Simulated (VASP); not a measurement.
# Ba2H3NO6: formation energy of interstitial F, part 9 of 9

Wanted: what interstitial F costs in Ba2H3NO6 and how the lattice relaxes round it. The start is a cell from a database of measured crystal structures.

VASP 6.6.1, plane waves and PAW; the level of theory is named at each step.

So far. Step 6 (Relaxing the atoms): The run ended after 3 ionic steps, 0.003 eV below its first step, once the forces on the free atoms met EDIFFG = -0.03. Step 6 (Relaxing the atoms): Energy at zero smearing: -3.55410 eV.

## (11) Relaxing the defect, charge 2, largest residual force so far 0.094

Level of this step: PBE, spin-polarised, with small moments to start from; plane waves and PAW (Ba_sv, O, N, H, F) (VASP).

This cell carries charge +2, set by NELECT and balanced by a uniform background.

File INCAR:

```
SYSTEM = Ba4H6N2O12F
PREC = Normal
ENCUT = 400
EDIFF = 1E-05
NELM = 120
ISMEAR = 0
SIGMA = 0.05
LREAL = Auto
ALGO = Fast
GGA = PE
NELECT = 133
NBANDS = 84
ISPIN = 2
MAGMOM = 0 0 0 0 0 0 0 0 0 0 0 0 0 0 0 0 0.6 0 0.6 0 0 0 0.6 0 0.6
LORBIT = 11
LWAVE = True
LCHARG = .FALSE.
KPAR = 4
IBRION = 2
NSW = 50
ISIF = 2
EDIFFG = -0.03
POTIM = 0.4
MAXMIX = 40
ISYM = 0
```

File POSCAR:

```
Ba4H6N2O12F
1.0
    7.0720693594      0.0000000000      0.0000000000
   -3.5360346797      6.1245917225      0.0000000000
    0.0000000000      0.0000000000      7.6799165678
Ba O N H F
4 12 2 6 1
Direct
    0.6666666700      0.3333333300      0.0000000000
    0.6666666700      0.3333333300      0.5000000000
    0.3333333300      0.6666666700      0.0000000000
    0.3333333300      0.6666666700      0.5000000000
    0.9966650400      0.4479815800      0.2517772000
    0.0000000000      0.4518617400      0.7500000000
    0.5464909600      0.5437676400      0.2532870100
    0.5481382600      0.5481382600      0.7500000000
    0.4494921900      0.0038362400      0.2580340800
    0.4518617400      0.0000000000      0.7500000000
    0.8244058600      0.0006304900      0.0042123200
    0.8241014200      0.0010314400      0.5011095400
    0.0014068500      0.8247750800      0.9955870000
    0.9988054500      0.8217111000      0.5070368800
    0.1735932300      0.1741933400      0.9977996400
    0.1830150100      0.1783277600      0.5051732900
    0.9948205700      0.0055278300      0.0040424900
    0.9943581100      0.0007522900      0.5047491000
    0.0028213700      0.3186898700      0.2592770000
    0.0000000000      0.3137930500      0.7500000000
    0.6884742500      0.6852433100      0.2493017600
    0.6862069500      0.6862069500      0.7500000000
    0.3013423400      0.9880781800      0.2546823600
    0.3137930500      0.0000000000      0.7500000000
    0.0813556000      0.0856743700      0.2497008200
```

File KPOINTS:

```
Automatic mesh
0
Gamma
2 2 2
0 0 0
```

Potentials, in the order of the species: Ba_sv, O, N, H and F (PBE family, release 64).

The run is started by

```console
> mpirun -np 4 vasp_std
```

Output:

```text
[... set-up lines as in an earlier step ...]
 entering main loop
       N       E                     dE             d eps       ncg     rms          rms(c)
DAV:   1     0.839001955540E+03    0.83900E+03   -0.59217E+04  2688   0.119E+03
DAV:   2    -0.868857121546E+02   -0.92589E+03   -0.90027E+03  3496   0.302E+02
DAV:   3    -0.154064845460E+03   -0.67179E+02   -0.66510E+02  3208   0.881E+01
DAV:   4    -0.156570151362E+03   -0.25053E+01   -0.24980E+01  4176   0.140E+01
DAV:   5    -0.156602051587E+03   -0.31900E-01   -0.31892E-01  3664   0.175E+00BRMIX: very serious problems
 the old and the new charge density differ
 old charge density:   135.00000 new  133.00000
BRMIX: very serious problems
 the old and the new charge density differ
 old charge density:   135.00000 new  133.00000
BRMIX: very serious problems
 the old and the new charge density differ
 old charge density:   135.00000 new  133.00000
BRMIX: very serious problems
 the old and the new charge density differ
 old charge density:   135.00000 new  133.00000
    0.272E+01
RMM:   6    -0.144960729088E+03    0.11641E+02   -0.73890E+01  2688   0.227E+01    0.188E+01
RMM:   7    -0.141313643504E+03    0.36471E+01   -0.13219E+01  2719   0.111E+01    0.121E+01
RMM:   8    -0.141439482474E+03   -0.12584E+00   -0.50806E+00  2890   0.556E+00    0.137E+01
RMM:   9    -0.140938504851E+03    0.50098E+00   -0.17307E+00  2871   0.383E+00    0.104E+01
[...]
RMM:  32    -0.140501774401E+03   -0.72560E-04   -0.92344E-05  2367   0.330E-02    0.811E-02
RMM:  33    -0.140501793571E+03   -0.19170E-04   -0.31481E-05  1966   0.185E-02    0.605E-02
RMM:  34    -0.140501792787E+03    0.78366E-06   -0.19878E-05  1760   0.137E-02
   1 F= -.14050179E+03 E0= -.14049285E+03  d E =-.140502E+03  mag=     3.0012
[...]
N       E                     dE             d eps       ncg     rms          rms(c)
DAV:   1    -0.136961298505E+03    0.35405E+01   -0.66544E+02  2960   0.896E+01    0.159E+01
RMM:   2    -0.138407214118E+03   -0.14459E+01   -0.29728E+01  2688   0.173E+01    0.948E+00
RMM:   3    -0.138900792876E+03   -0.49358E+00   -0.43455E+00  2778   0.702E+00    0.924E+00
RMM:   4    -0.138840828625E+03    0.59964E-01   -0.10707E+00  2833   0.331E+00    0.786E+00
[...]
RMM:   8    -0.138517794926E+03    0.31557E+00   -0.35617E-01  3010   0.161E+00    0.528E+00
RMM:   9    -0.138455977037E+03    0.61818E-01   -0.11821E-01  2818   0.110E+00    0.569E+00
RMM:  10    -0.138365582302E+03    0.90395E-01   -0.96955E-02  2812   0.918E-01    0.589E+00
[... 100 further cycles ...]
RMM: 111    -0.138586296562E+03   -0.63553E-01   -0.23302E-02  4537   0.486E-01    0.226E+00
RMM: 112    -0.138776606854E+03   -0.19031E+00   -0.57906E-01  4846   0.196E+00    0.594E+00
RMM: 113    -0.138668991428E+03    0.10762E+00   -0.12275E-01  4761   0.134E+00    0.689E-01
RMM: 114    -0.138682339231E+03   -0.13348E-01   -0.29831E-02  4533   0.549E-01    0.636E-01
[...]
RMM: 118    -0.138662649585E+03    0.30118E-01   -0.26713E-02  4531   0.448E-01    0.110E+00
RMM: 119    -0.138683771735E+03   -0.21122E-01   -0.10630E-02  4265   0.357E-01    0.732E-01
RMM: 120    -0.138665062490E+03    0.18709E-01   -0.96285E-03  4256   0.295E-01
 [... a notice as in an earlier step ...]

   2 F= -.13866506E+03 E0= -.13865341E+03  d E =0.183673E+01  mag=     2.0166
 trial-energy change:    1.836730  1 .order    1.245801   -3.587159    6.078761
 step:   0.2948(harm=  0.3711)  dis= 0.03473  next Energy=  -141.015481 (dE=-0.514E+00)
[...]
N       E                     dE             d eps       ncg     rms          rms(c)
DAV:   1    -0.140326494604E+03   -0.16427E+01   -0.32324E+02  2708   0.633E+01    0.958E+00
RMM:   2    -0.140821700945E+03   -0.49521E+00   -0.20087E+01  2688   0.157E+01    0.234E+01
RMM:   3     0.294409164250E+02    0.17026E+03   -0.17679E+02  3373   0.353E+01    0.863E+01
RMM:   4    -0.286719189030E+02   -0.58113E+02   -0.10091E+02  3696   0.285E+01    0.324E+01
 hard stop encountered!  aborting job ...
 [... a notice as in an earlier step ...]

 soft stop encountered!  aborting job ...
   3 F= -.28671919E+02 E0= -.28671728E+02  d E =-.382194E-03  mag=    -5.6743
 writing wavefunctions
 deleting file STOPCAR
```

It took 9.6 min on 4 MPI ranks of Intel Xeon Platinum 8259CL at 2.50GHz (Skylake/Cascade Lake), shared host; peak memory 1.7 GiB.

The run was stopped at its time limit, and its numbers are not used.

## (12) Putting the energies together

This step: point defect, PBE; plane waves and PAW (VASP 6.6.1).

This step runs nothing: it gathers the runs above.

This step gave:

```
formation energy of the neutral defect : -0.1921 eV
gap of the host                        : 2.851 eV
dielectric constant in the correction  : 9.634
```

Formation energy by charge state (F from its element; gap 2.85 eV):

```
charge  at valence top (eV)  at conduction bottom (eV)  correction included (eV)
     0                -0.19                      -0.19                      0.00
    +1                 0.26                       3.11                      0.21
```

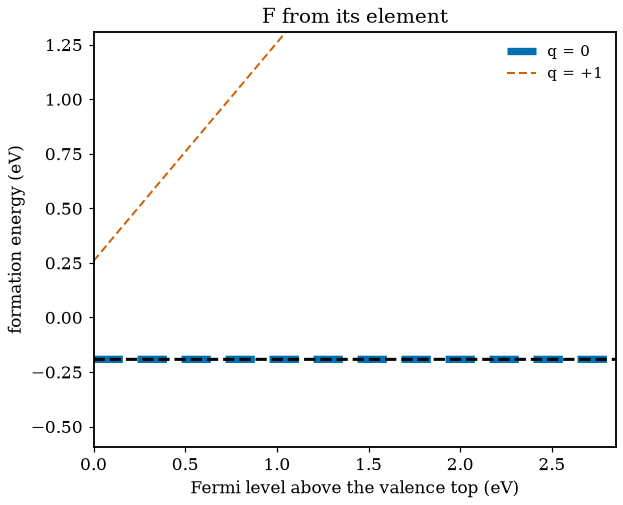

Formation energy against Fermi level; the thick line follows the lowest charge state.

The formation energy is the energy of the relaxed defect cell less that of the perfect cell, with each removed atom booked to its reference and each added atom taken from it. For charge q, q times the Fermi level (the perfect cell's valence-band top plus E_F) and an image-charge term are added.

References, in eV an atom: F -1.777 (F2 molecule). They were run at the supercell's cutoff and functional, without U, and count each element from its own phase.

By charge state:

```
charge  formation energy, Fermi level at the valence-band top (eV)  of which image charge (eV)  shift of the far core potentials (eV)  moment (μB)  largest move from the displaced start (Å)
     0                                                      -0.192                       0.000                                 -0.194         0.78                                       1.10
    +1                                                       0.259                       0.215                                 -0.354         0.12                                       1.16
```

The image-charge term is the point-charge Madelung energy over a dielectric constant of 9.63 (electrons and ions), scaled by 1 − (1 − 1/ε)/3. The potential shift aligns the single-particle levels and is not added to the energies; levels within 0.4 eV of an edge, or in cells whose shift exceeds 0.2 eV, are left out, since at this cell size they may be band states; some may be the defect's own. The shift reaches 0.35 eV here; since it is left out, levels between charges can be wrong by as much, and with them the order of the charges.

Levels between neighbouring charges run, above the valence-band top: (+1/0) at -0.45 eV. The gap of the perfect cell on its mesh is 2.85 eV; a level outside it means that one of its two charges is never the lower one for a Fermi level in the gap.

## (13) What came out

| Property | Result |
| --- | --- |
| formation energy at charge 0 | -0.192 eV |
| formation energy at charge +1 | 0.259 eV |
| gap of the host | 2.85 eV |

What this shows: Interstitial F costs -0.19 eV at charge 0 and 0.26 eV at charge +1 with the Fermi level at the valence-band top at the one site run, which need not be the lowest, with every exchanged atom at the energy of its element. Of the charge states run, 0 is the lowest across the whole gap. Semilocal functionals make the gap too small, so transition levels near the band edges are uncertain. The neutral formation energy is negative against the pure elements. These references then lie outside the range where the host is stable, or the host takes the defect up of itself. Atoms lie up to 1.09 Å apart between the charge states, so these are different structures, and each may be only a local minimum. Where a line falls below zero the defect would form of itself and pin the Fermi level, or these elemental references lie outside the host's range of stability. The supercell of 24 atoms is small, so interactions between images remain. A relaxation stopped short of its threshold, at a residual force of 0.09 eV/Å, so the energy of that state, where it is used, is an upper bound.

[Lines on the potential files, build, host, timing and source positions are cut from VASP's logs without a mark.]

[Logs are printed without paths, hosts, clocks, repeated set-up lines and the standing remarks that a program may print on its own settings, such as how far it seeks lower states.]

[Hosts, paths, dates, database ids (printed as entryN), source tags and the programs' standing remarks are cut or masked in the printed files.]

[Runs that stopped without an error message from VASP are left out.]

[In band tables of VASP the shares of atoms and orbitals are scaled to a sum of 1 inside the atoms' spheres.]
